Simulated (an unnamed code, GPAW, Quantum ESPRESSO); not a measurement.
**The valence band of HfO2 as photoemission sees it**

Wanted: projected DOS of HfO2, weighted into photoemission and X-ray emission spectra, at several levels of theory.

Main program and level: unnamed code, Quantum ESPRESSO 7.5 and GPAW 26.7.0; DFT, PBEsol, plane-wave PAW, default files, scalar-relativistic, in the first sound run; inputs show where later runs differ.

## 1. The starting structure

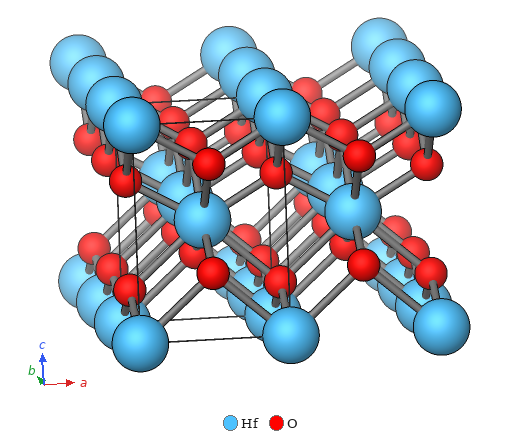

Start, viewed slightly off an axis; hafnium blue, oxygen red. 2×3×1 cells are drawn. Some periodic images of atoms are drawn too.

## 2. The base run

The base run gives the projected DOS, from which the spectra are built. The DOS is taken on a denser mesh than the density.

File input.yaml:

```yaml
crystal:
  lattice:
    - [3.55801933, 0.0, 0.0]
    - [0.0, 3.55801933, 0.0]
    - [0.0, 0.0, 5.17186121]
  atoms:
    - { symbol: Hf, position: [0.0, 0.0, 0.0] }
    - { symbol: Hf, position: [0.5, 0.5, 0.5] }
    - { symbol: O, position: [0.0, 0.5, 0.19720788] }
    - { symbol: O, position: [0.5, 0.0, 0.30279212] }
    - { symbol: O, position: [0.5, 0.0, 0.80279212] }
    - { symbol: O, position: [0.0, 0.5, 0.69720788] }
kpoints:
  mp_grid: { grid: [8, 8, 6] }
  band_path:
    path:
      - [[0.0, 0.0, 0.0], [0.0, 0.5, 0.0], [0.5, 0.5, 0.0], [0.0, 0.0, 0.0], [0.0, 0.0, 0.5], [0.0, 0.5, 0.5], [0.5, 0.5, 0.5], [0.0, 0.0, 0.5]]
      - [[0.0, 0.5, 0.0], [0.0, 0.5, 0.5]]
      - [[0.5, 0.5, 0.0], [0.5, 0.5, 0.5]]
    npoints: 10
scf:
  occupations: { method: fermi_dirac, width: 0.02 }
  n_extra_bands: 16
hamiltonian:
  xc: pbesol
  pseudopotentials: { kind: paw }
output:
  forces: true
  stress: true
  dos:
    projected: true
    de: 0.05
    e_range: [-36, 12]
    nscf_kmesh: { grid: [12, 12, 8] }
  fatbands: true
  write_density: true
  write_potential: true
  elf: true
  volumetric_format: npy
```

Run with:

```
dft run input.yaml --threads 4 --pin off --max-ram 12288MiB --backend cpu --events-out ev --progress --plain --runs-dir out
```

Numbers of over 12 decimals in the logs are rounded to 6 here.

What it wrote:

```text
scf.n_extra_bands = 16 over 38 filled bands (N_el = 76.0): the run solves 54 bands
Engine: dft, x86_64-unknown-linux-gnu
Pseudopotentials: kind: paw
Pseudopotential: Hf, paw, valence charge 26, recommended cutoff 420 eV (normal), Hf.paw
Pseudopotential: O, paw, valence charge 6, recommended cutoff 420 eV (normal), O.paw
Functional definition: PBEsol
  exchange = pbesol_x
  correlation = pbesol_c
Crystal: 6 atoms, lattice volume = 65.473 Å³
Basis set: ecut = 420 eV, 1277 PW (Γ), exchange–correlation on 48×48×72 points (8 copies of the dense FFT grid, shifted against one another)
Bands: 54, of which v1, the nominal top of the filled ones, is band 38 counted from 1 (37 counted from 0)
Symmetry: 16 space group operations
Space group: P42/nmc (ITA 137), of the structure as read, at distance tolerance 4.0e-5 Å
k-points: 60 of 384
Non-local potential: Hf, projectors of the file, l = 0: 3, l = 1: 2, l = 2: 2, l = 3: 3
Non-local potential: O, projectors of the file, l = 0: 2, l = 1: 2, l = 2: 1
PAW form: soft (Blöchl's): semilocal exchange-correlation on the pseudo side does not see the compensation charge
PAW frozen core: Hf, regenerated for the run's functional, and the local potential with it (the file was generated under x = pbe(κ = 0.804, μ = 0.219515), c = pbe(β = 0.066725))
PAW frozen core: O, regenerated for the run's functional, and the local potential with it (the file was generated under x = pbe(κ = 0.804, μ = 0.219515), c = pbe(β = 0.066725))
PAW one-centre angular grid: Hf, 590 points (default); XC on 64 Gauss nodes
PAW one-centre angular grid: O, 110 points (default); XC on 64 Gauss nodes
Initial density: superposition of atomic densities (neutral atoms: chi_scale 0, normalization atom), corrected by the library's trained network
Initial wavefunctions: pseudopotential atomic-orbital guess
Functional: x = pbesol(κ = 0.804, μ = 0.123457), c = pbesol(β = 0.046)
SCF iter   1: F=—  HF=-33450.345700 eV  |F-HF|=—  |Δ(HF+E_count)|=         —  Δρ=1.87e-2  dr2=1.82e-1  ethr=1.77e-3  ⟨swp⟩=6.0  Hψ=11257  notcnv=0  defer=77
preconditioner: auto → Resta (q_TF=auto, 2.797 Å⁻¹)  ε∞=4.4  [insulator: Δε(μ)=4.427 eV  Ē_g=21.211 eV  σ=0.020 eV  W_gap=1.00  n_scr=28 (ndim 8)  ℏωp=38.9 eV  f_vac=0.056  D(μ)=0.00/eV (n_scr^D=0)  ε∞_Penn≈4.4]
SCF iter   2: F=—  HF=-33450.299179 eV  |F-HF|=—  |Δ(HF+E_count)|=   4.65e-2  Δρ=3.38e-3  dr2=2.60e-3  ethr=2.39e-4  ⟨swp⟩=2.0  Hψ=5049  notcnv=0  defer=654
SCF iter   3: F=—  HF=-33450.299044 eV  |F-HF|=—  |Δ(HF+E_count)|=   1.35e-4  Δρ=1.64e-3  dr2=7.01e-4  ethr=3.42e-6  ⟨swp⟩=2.0  Hψ=4439  notcnv=0  defer=654
SCF iter   4: F=—  HF=-33450.299252 eV  |F-HF|=—  |Δ(HF+E_count)|=   2.09e-4  Δρ=6.16e-4  dr2=1.36e-4  ethr=9.23e-7  ⟨swp⟩=2.8  Hψ=5391  notcnv=0  defer=654
SCF iter   5: F=—  HF=-33450.299170 eV  |F-HF|=—  |Δ(HF+E_count)|=   8.22e-5  Δρ=1.22e-4  dr2=5.20e-6  ethr=1.80e-7  ⟨swp⟩=2.1  Hψ=4567  notcnv=0  defer=654
SCF iter   6: F=—  HF=-33450.298939 eV  |F-HF|=—  |Δ(HF+E_count)|=   2.31e-4  Δρ=1.77e-5  dr2=1.44e-7  ethr=6.84e-9  ⟨swp⟩=2.0  Hψ=4867  notcnv=0  defer=654
SCF iter   7: F=-33450.298939 eV  HF=-33450.298939 eV  |F-HF|=9.02e-10  |Δ(HF+E_count)|=   7.25e-9  Δρ=3.64e-6  dr2=8.94e-9  ethr=1.32e-10  ⟨swp⟩=13.7  Hψ=24572  notcnv=0
SCF 1 converged in 7 iterations: F = -33450.298939 eV  dr2 = 8.94e-9
  greatest PAW one-centre occupation: 0.999 electrons in one spin orbital (limit 2), on the Hf atom at site 1 (counted from 0), in its partial waves of l = 3
NSCF: frozen V_eff on 93 k-points
NSCF: frozen V_eff on 140 k-points
SCF converged after 7 iterations
Free energy (F): -33450.298939 eV
Harris-Foulkes:  -33450.298939 eV  (|F-HF|=9.02e-10)
Internal energy: -33450.298939 eV  (E = F + TS)
E sigma→0 (E₀):  -33450.298939 eV
Fermi energy:    17.391012 eV
--- Per-component energies (eV) ---
  E_band       = 90.361853
  E_kinetic    = 1545.388097
  E_local      = -11589.981620  (includes V_loc(G=0)·N_el)
  E_nonlocal   = -2280.911764
  E_hartree    = 5311.450372
  E_xc         = -887.708438
  E_vxc        = -907.305832  (∫ρ·V_xc dr)
  E_paw        = -14223.419975  (= ΣΔE_a)
  E_vpaw       = 2700.262910  (= ΣTr[D̂ρ^β])
  E_aug_tail   = 0.010050  (compensation charges beyond the density's cutoff)
  E_ewald      = -11327.768996
  E_core_change = 2.643335  (= ΣΔE_core)
  E_smearing   = -0.000000  (= −TS)
  E_closure    = -0.000000  (closes the sum)
  Σ components = -33450.298939   (vs F -33450.298939, Δ=0.00e0)
--- Forces (eV/Å), atoms counted from 1 ---
  atom   1  Hf     0.00000000     0.00000000     0.00000000
  atom   2  Hf     0.00000000     0.00000000     0.00000000
  atom   3  O      0.00000000     0.00000000     0.09173229
  atom   4  O      0.00000000     0.00000000    -0.09173229
  atom   5  O      0.00000000     0.00000000    -0.09173229
  atom   6  O      0.00000000     0.00000000     0.09173229
  max |Σ_I F_I| component: 2.78e-17 eV/Å
--- Stress (GPa, compression-positive) ---
        2.111997       0.000000       0.000000
        0.000000       2.111997       0.000000
        0.000000       0.000000       1.403573
  P = ⅓ Tr σ = 1.8759 GPa (18.759 kbar)
--- Band table (eV; the first three rows and the last of 60) ---
  k-point 0: bands = [... 34 lower, 14.3522, 14.9270, 14.9765, 14.9765, 19.6923, 19.7339, 20.9698, 21.2148, ... 12 higher]
  k-point 1: bands = [... 34 lower, 13.9501, 14.4976, 14.9947, 14.9947, 19.8165, 19.8472, 20.9756, 21.0933, ... 12 higher]
  k-point 2: bands = [... 34 lower, 14.2801, 14.2801, 15.0304, 15.0304, 20.0516, 20.2504, 20.7824, 20.9550, ... 12 higher]
  k-point 59: bands = [... 34 lower, 13.6055, 13.6055, 15.0335, 15.0335, 20.9992, 20.9992, 21.3118, 21.3118, ... 12 higher]
```

The job ended after 12 s (4 threads of Intel Xeon Platinum 8375C at 2.90GHz (Ice Lake), shared host; peak memory 0.79 GiB).

Reading the cycles: dr2 is the Hartree energy of the density residual (eV), the measure of convergence; HF is the Harris–Foulkes estimate of the energy, which meets the free energy F at convergence.

Numbers from this step:

| Item | Value |
| --- | --- |
| free energy | -33450.2989 eV |
| Fermi energy | 17.39 eV |
| symmetry operations | 16 |
| pressure | 1.876 GPa |
| gap on the k-mesh | 4.645 eV |
| zero of energy | valence-band maximum |
| share of occupied states in no projected shell | 0.0025 of the occupied states in the window |
| gap on the path | 4.645 eV |
| least direct gap on the path | 4.716 eV |
| valence top on path | 0 eV |

The electronic bands at the labelled points (eV, zero at the valence-band maximum; v1 is the highest filled band, c1 the lowest empty one):

| point | v4 | v3 | v2 | v1 | c1 | c2 | c3 | c4 |
| --- | --- | --- | --- | --- | --- | --- | --- | --- |
| Γ | -0.69 | -0.12 | -0.07 | -0.07 | 4.64 | 4.69 | 5.92 | 6.17 |
| X | -1.42 | -1.42 | -0.15 | -0.15 | 5.08 | 5.08 | 6.13 | 6.13 |
| M | -0.81 | -0.81 | -0.51 | -0.51 | 5.71 | 5.71 | 6.12 | 6.12 |
| Γ | -0.69 | -0.12 | -0.07 | -0.07 | 4.64 | 4.69 | 5.92 | 6.17 |
| Z | -0.63 | -0.63 | 0.00 | 0.00 | 5.35 | 5.35 | 5.66 | 5.66 |
| R | -1.39 | -1.39 | -0.95 | -0.95 | 5.22 | 5.22 | 5.60 | 5.60 |
| A | -1.44 | -1.44 | -0.01 | -0.01 | 5.95 | 5.95 | 6.26 | 6.26 |
| Z | -0.63 | -0.63 | 0.00 | 0.00 | 5.35 | 5.35 | 5.66 | 5.66 |
| jump to X | -1.42 | -1.42 | -0.15 | -0.15 | 5.08 | 5.08 | 6.13 | 6.13 |
| R | -1.39 | -1.39 | -0.95 | -0.95 | 5.22 | 5.22 | 5.60 | 5.60 |
| jump to M | -0.81 | -0.81 | -0.51 | -0.51 | 5.71 | 5.71 | 6.12 | 6.12 |
| A | -1.44 | -1.44 | -0.01 | -0.01 | 5.95 | 5.95 | 6.26 | 6.26 |

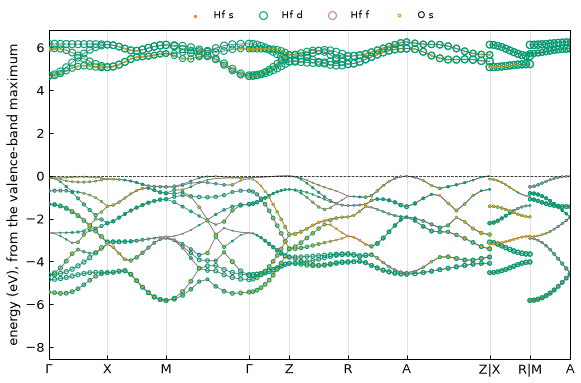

Electronic bands along the path; dots are coloured as in the legend, and their area grows with the weight.

The DOS has structure finer than the step of the table below, so its rows give means over 2.5 eV, whole bins alone (the curve runs from -30.7 to 14.3 eV). Peaks (eV: height): total -28.78: 46.2, -9.88: 153; Hf 4f -9.88: 152; O 2p -4.18: 5.08, -3.68: 5.77, -0.98: 6.51, -0.38: 6.64; Hf 5d 5.52: 8.05, 5.92: 10.4, 7.52: 4.93, 9.12: 3.62; Hf 6s -16.78: 0.389, 7.52: 0.438, 10.62: 0.528, 14.02: 0.861.

* holds the states left over by the projection beside any projected weight of its own. The DOS by E, zero at the valence-band maximum; means over each step; 7 of 8 lines; values in states/eV/cell:

| E (eV) | total | Hf 4f | O 2p | Hf 5d | Hf 6s | Hf 6p* | O 2s |
| --- | --- | --- | --- | --- | --- | --- | --- |
| -27.5 | 0.911 | 0 | 0.0191 | 0.00109 | 2.6e-4 | 0 | 0.00152 |
| -25.0 | 0 | 0 | 0 | 0 | 0 | 0 | 0 |
| -22.5 | 0 | 0 | 0 | 0 | 0 | 0 | 0 |
| -20.0 | 0 | 0 | 0 | 0 | 0 | 0 | 0 |
| -17.5 | 1.34 | 0.00480 | 0.00811 | 0.148 | 0.163 | 0.0359 | 0.974 |
| -15.0 | 1.86 | 0.0147 | 0.00550 | 0.223 | 0.0141 | 0.0594 | 1.54 |
| -12.5 | 0 | 0 | 0 | 0 | 0 | 0 | 0 |
| -10.0 | 11.2 | 11.1 | 0.0435 | 0.00660 | 0.00241 | 0.00135 | 0.0128 |
| -7.5 | 0 | 0 | 0 | 0 | 0 | 0 | 0 |
| -5.0 | 2.48 | 0.00895 | 1.73 | 0.620 | 0.0793 | 0.0288 | 0.0158 |
| -2.5 | 4.20 | 0.0227 | 3.41 | 0.548 | 0.0824 | 0.0777 | 0.0594 |
| 0.0 | 2.92 | 0.0130 | 2.62 | 0.199 | 0.0154 | 0.0442 | 0.0209 |
| 2.5 | 0 | 0 | 0 | 0 | 0 | 0 | 0 |
| 5.0 | 3.20 | 5.7e-4 | 0.378 | 2.69 | 0.0475 | 0.0542 | 0.0309 |
| 7.5 | 2.25 | 3.9e-4 | 0.225 | 1.39 | 0.139 | 0.199 | 0.293 |
| 10.0 | 3.35 | 6.7e-4 | 0.751 | 1.88 | 0.265 | 0.367 | 0.0947 |
| 12.5 | 1.48 | 2.6e-4 | 0.108 | 0.0893 | 0.399 | 0.848 | 0.0390 |

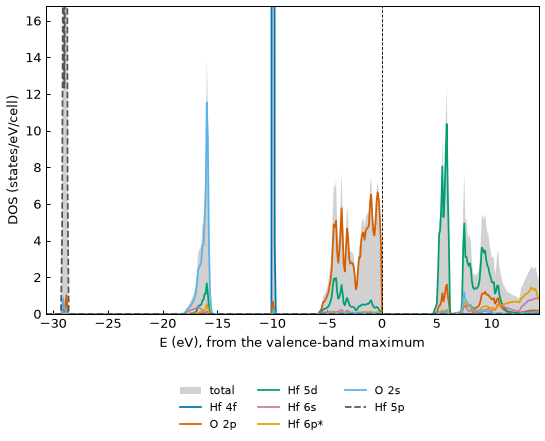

DOS, plotted against E. The peaks of deep states run off the scale.

This run's widths, added to any smearing of the DOS itself: Gaussian 0.3 eV, Lorentzian 0.2 eV plus 0.05 an eV of depth. Intensity against binding energy, zero at the valence-band maximum; values in % of the maximum within 13 eV:

| binding energy (eV) | 21.2 eV | 150 eV | 250 eV | 1486.7 eV | 5414.7 eV |
| --- | --- | --- | --- | --- | --- |
| 0.0 | 40.8 | 2.17 | 0.748 | 0.350 | 0.679 |
| 2.5 | 52.3 | 2.56 | 0.975 | 0.689 | 1.80 |
| 5.0 | 33.6 | 1.75 | 0.937 | 0.937 | 2.19 |
| 7.5 | 1.38 | 2.36 | 2.32 | 2.32 | 2.47 |
| 10.0 | - | 96.0 | 96.0 | 96.0 | 96.0 |
| 12.5 | - | 2.13 | 2.08 | 2.09 | 2.36 |
| 15.0 | - | 1.48 | 1.01 | 1.03 | 2.33 |
| 17.5 | - | 1.29 | 0.763 | 0.801 | 2.44 |
| 20.0 | - | 0.253 | 0.194 | 0.240 | 0.887 |
| 22.5 | - | 0.151 | 0.121 | 0.207 | 1.25 |
| 25.0 | - | 0.151 | 0.114 | 0.339 | 3.00 |
| 27.5 | - | 0.499 | 0.328 | 1.72 | 18.0 |
| 30.0 | - | 0.660 | 0.425 | 2.34 | 24.8 |

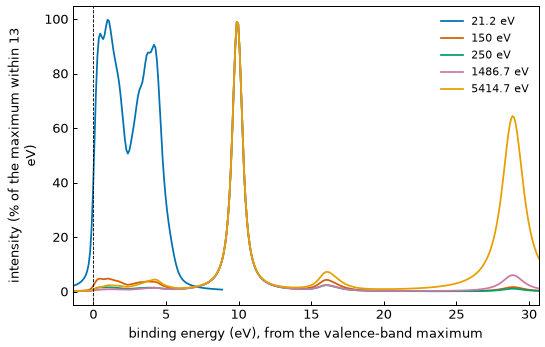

Intensity against binding energy.

Maxima picked by a test of local sharpness, so broad peaks and shoulders can be missing; peaks within 0.45 eV of a curve's cut are left out. Valence peaks, by row:

| photon energy (eV) | binding energy (eV) | height (% of the maximum within 13 eV) | main shell | its share (%) |
| --- | --- | --- | --- | --- |
| 21.2 | 4.203 | 90.66 | O 2p | 63.77 |
| 21.2 | 1.003 | 100 | O 2p | 85 |
| 21.2 | 0.453 | 94.77 | O 2p | 90.41 |
| 150 | 16.05 | 4.29 | O 2s | 87.87 |
| 150 | 9.903 | 100 | Hf 4f | 99.83 |
| 250 | 9.903 | 100 | Hf 4f | 99.94 |
| 1487 | 28.9 | 6.026 | Hf 5p | 98.45 |
| 1487 | 9.903 | 100 | Hf 4f | 99.94 |
| 5415 | 28.9 | 64.45 | Hf 5p | 99.63 |
| 5415 | 16.1 | 7.244 | O 2s | 68.8 |
| 5415 | 9.903 | 100 | Hf 4f | 99.7 |
| 5415 | 4.253 | 4.436 | Hf 5d | 78.85 |

The intensity has structure finer than the step of the table below, so its rows give means over 2.5 eV, whole bins alone (the curve runs from -30.7 to 1.42 eV). Peaks (eV: height): Hf L-beta5 -16.08: 33.5, -3.58: 100.0; O K -3.78: 71.1, -0.88: 99.9; O K, E along x -3.68: 74.3, -0.98: 99.1; O K, E along y -3.68: 74.3, -0.98: 99.1; O K, E along z -3.98: 65.5, -0.58: 107.

Shapes are the site's partial DOS without matrix elements, which overweights lines from ligand s bands. The intensity by emission energy less the core level's binding energy, zero at the valence-band maximum; means over each step; values in % of the unpolarised maximum:

| emission energy less the core level's binding energy (eV) | Hf L-beta5 | O K | O K, E along x | O K, E along y | O K, E along z |
| --- | --- | --- | --- | --- | --- |
| -27.5 | 4.27 | 0.692 | 0.740 | 0.740 | 0.597 |
| -25.0 | 5.03 | 0.122 | 0.128 | 0.128 | 0.110 |
| -22.5 | 7.48 | 0.0784 | 0.0804 | 0.0804 | 0.0743 |
| -20.0 | 14.0 | 0.0863 | 0.0873 | 0.0873 | 0.0841 |
| -17.5 | 27.7 | 0.229 | 0.228 | 0.228 | 0.231 |
| -15.0 | 29.7 | 0.240 | 0.237 | 0.237 | 0.247 |
| -12.5 | 20.4 | 0.255 | 0.258 | 0.258 | 0.250 |
| -10.0 | 22.0 | 1.11 | 1.14 | 1.14 | 1.06 |
| -7.5 | 40.0 | 1.33 | 1.34 | 1.34 | 1.31 |
| -5.0 | 82.7 | 33.9 | 33.7 | 33.7 | 34.2 |
| -2.5 | 92.0 | 68.1 | 70.2 | 70.2 | 63.8 |
| 0.0 | 55.6 | 51.6 | 49.1 | 49.1 | 56.7 |

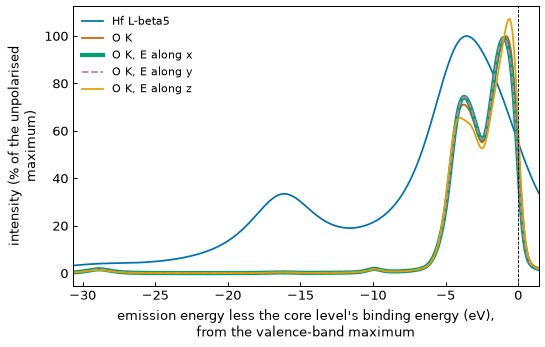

Intensity against emission energy less the core level's binding energy.

Sums over each group's atoms; left-over states aren't shared out by site. Site centres, by row:

| group | element | shell | occupied states | centre of occupied part (eV) | centre up to the window's top (eV) |
| --- | --- | --- | --- | --- | --- |
| Hf1 | Hf | 6s | 0.9222 | -10.79 | 5.685 |
| Hf1 | Hf | 5p | 11.52 | -28.89 | -28.89 |
| Hf1 | Hf | 5d | 4.416 | -6.262 | 4.428 |
| Hf1 | Hf | 4f | 27.99 | -9.901 | -9.897 |
| O3 | O | 2s | 6.736 | -16.05 | -12.38 |
| O3 | O | 2p | 19.78 | -2.642 | -0.7999 |

Shapes are the site's partial DOS without matrix elements, which overweights lines from ligand s bands. Emission peaks, by row:

| line | energy (eV) | height (%) |
| --- | --- | --- |
| Hf L-beta5 | -16.1 | 33.48 |
| Hf L-beta5 | -3.553 | 100 |
| O K | -3.753 | 71.16 |
| O K | -0.803 | 100 |
| O K, E along x | -3.703 | 74.37 |
| O K, E along x | -1.003 | 99.15 |
| O K, E along y | -3.703 | 74.37 |
| O K, E along y | -1.003 | 99.15 |
| O K, E along z | -4.003 | 65.56 |
| O K, E along z | -0.603 | 107.4 |

The broadened DOS, unweighted empty DOS has structure finer than the step of the table below, so its rows give means over 1 eV, whole bins alone (the curve runs from -0.928 to 13.7 eV). Peaks (eV: height): 5.8: 8.35, 7.7: 4.95, 9.4: 4.94.

Broadened DOS, unweighted empty DOS against E, zero at the valence-band maximum; means over each step:

| E (eV) | broadened DOS, unweighted empty DOS (states/eV/cell) |
| --- | --- |
| 3 | 0 |
| 4 | 0.00652 |
| 5 | 2.56 |
| 6 | 5.39 |
| 7 | 1.24 |
| 8 | 3.85 |
| 9 | 3.73 |
| 10 | 3.55 |
| 11 | 1.97 |
| 12 | 1.06 |
| 13 | 1.73 |

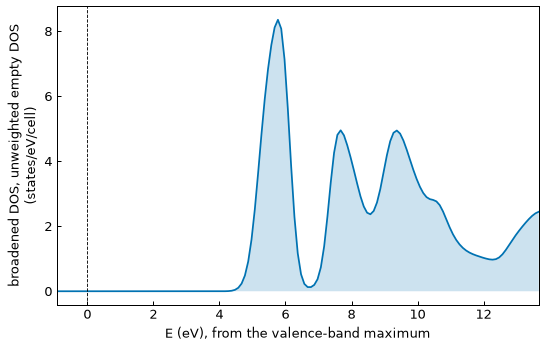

Broadened DOS, unweighted empty DOS against E.

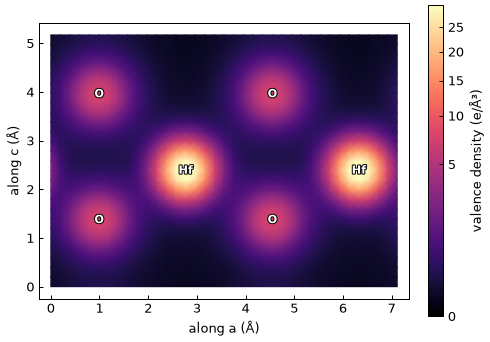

Valence density in the ac plane at fractional y = 0.000, with atoms of Hf and O within 0.2 Å of it. It is the smooth field of the valence electrons, not physical close to the nuclei. The map starts off the cell's origin, so that atoms lie inside it. The colour scale is stretched toward low values.

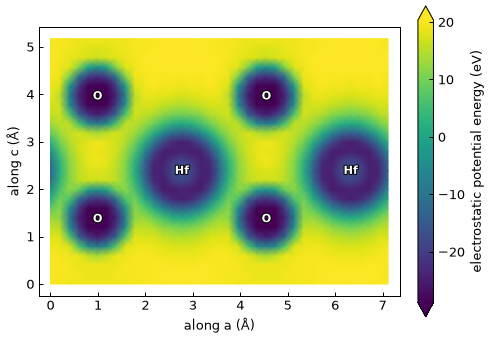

Electrostatic potential energy in the ac plane at fractional y = 0.000, with atoms of Hf and O within 0.2 Å of it. With pseudopotentials it is smooth inside the atoms' cores, unlike the true potential. The map starts off the cell's origin, so that atoms lie inside it.

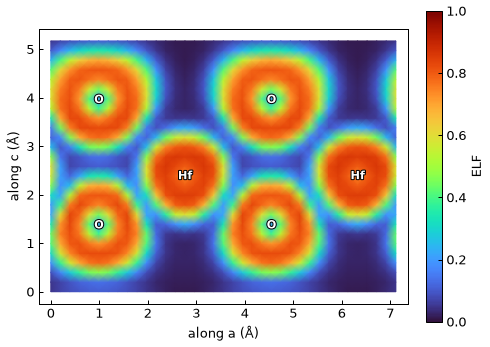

ELF in the ac plane at fractional y = 0.000, with atoms of Hf and O within 0.2 Å of it. It is the smooth field of the valence electrons, not physical close to the nuclei. The map starts off the cell's origin, so that atoms lie inside it.

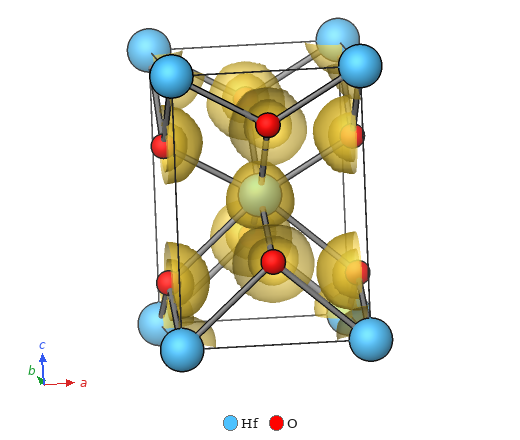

Surface of ELF = 0.78.

Recipe: projected DOS times atomic cross section and asymmetry factor (unpolarised light, 54.7° from the beam), occupied states only, Fermi edge at 300 K, a Lorentzian width of 0.2 eV growing by 0.05 eV per eV of binding energy, and a resolution of 0.3 eV. Curves are cut 10 eV under the photon energy, above any shell that the free atom's threshold puts out of reach, or at the lower edge of the window: 8.9 eV at 21.2 eV, 30.7 eV at 150 eV, 30.7 eV at 250 eV, 30.7 eV at 1486.7 eV and 30.7 eV at 5414.7 eV. A star in tables and legends marks shells that hold the states left over by the projection (0.2 % of the filled ones), a stand-in for orbitals that the files don't project on. Matrix elements of the solid and inelastic losses aren't modelled, nor non-dipole terms, which matter above 3 keV.

Share of each shell in the spectrum's area (%), by photon energy:

| shell | 21.2 eV | 150 eV | 250 eV | 1486.7 eV | 5414.7 eV |
| --- | --- | --- | --- | --- | --- |
| Hf 5p | 0.0 | 2.4 | 1.8 | 10.5 | 52.4 |
| Hf 5d | 22.2 | 0.2 | 0.2 | 1.8 | 4.1 |
| Hf 4f | 0.0 | 80.4 | 91.3 | 84.5 | 39.1 |
| O 2s | 0.0 | 5.7 | 3.2 | 2.6 | 3.7 |
| O 2p | 77.7 | 11.3 | 3.6 | 0.5 | 0.2 |

At this level the gap is 4.64 eV on the path.

(Continued in part 2 of 8.)

[Logs are printed without paths, hosts, clocks, repeated set-up lines and the standing remarks that a program may print on its own settings, such as how far it seeks lower states.]

[Hosts, paths, dates, database ids (printed as entryN), source tags and the programs' standing remarks are cut or masked in the printed files.]

[Maps of the electrostatic potential energy from the unnamed code leave out the sawtooth potential of an applied field or a dipole correction, so their vacuum need not be flat; work functions include it.]

[Peak lists hold at most the 14 tallest peaks of each spectrum; further lines can be left out.]
